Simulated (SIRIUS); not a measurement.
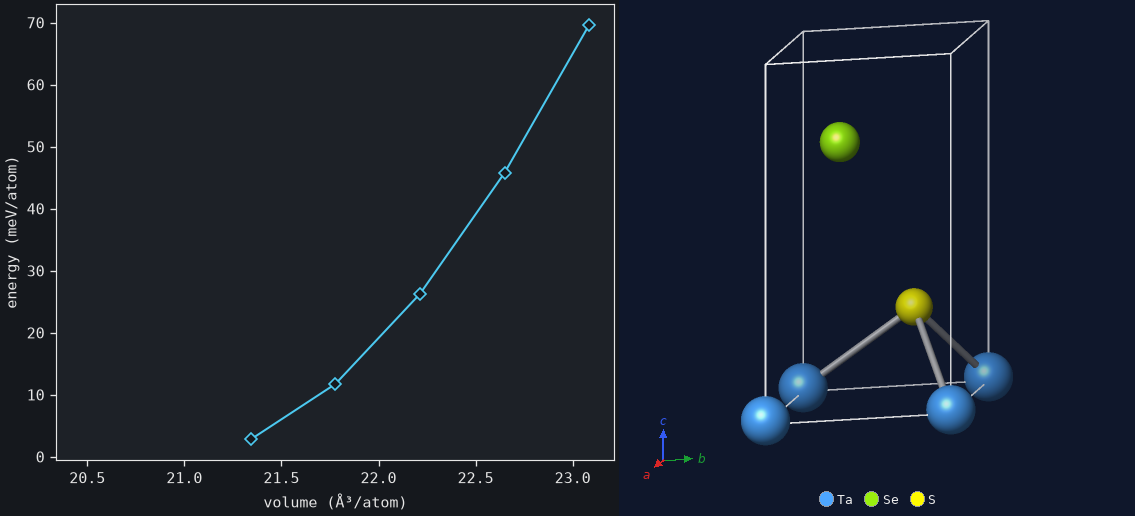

Plotted: energy against volume for TaSeS, space group P3m1 (No. 156). The conventional cell is drawn beside the plot.

The given structure:
```cif
data_structure
_symmetry_space_group_name_H-M 'P 1'
_symmetry_Int_Tables_number 1
_cell_length_a 3.4333
_cell_length_b 3.4333
_cell_length_c 6.3999
_cell_angle_alpha 90.000
_cell_angle_beta 90.000
_cell_angle_gamma 120.000
_cell_volume 65.33
loop_
_atom_site_label
_atom_site_type_symbol
_atom_site_fract_x
_atom_site_fract_y
_atom_site_fract_z
_atom_site_occupancy
Ta1 Ta 0.00000 0.00000 0.01060 1
Se1 Se 0.66667 0.33333 0.74391 1
S1 S 0.33333 0.66667 0.24549 1
```

Calculation (SIRIUS 7.12.0): all-electron LAPW DFT, no spin polarisation; energies at scaled volumes of the given cell, shape and fractions fixed, counted from the fit's minimum, third-order Birch-Murnaghan fit. Level: PBEsol.

| setting | value |
| --- | --- |
| k mesh | 9×9×4 |
| occupations | Fermi–Dirac |
| smearing width | 0.05 eV |
| potentials | all electron FP LAPW |
| program settings | basis apw+lo standard, gk cutoff 3.84 1/bohr, pw cutoff 20 1/bohr |

The points at volume 20.47 Å³/atom and 20.91 Å³/atom are left out of the plot. What values does the calculation give there?

```
volume (Å³/atom)  energy (meV/atom)
           20.47               4.21
           20.91               0.04
```

Limits of the calculation: shape and atomic fractions are frozen while scaling, which makes layered, chain and framework solids too stiff.

The PBEsol equation of state behind this (3 atoms in its input) took 18 min of wall time on one thread of Intel Xeon 6975P-C (Granite Rapids). The host was shared with other jobs, which can slow a run.
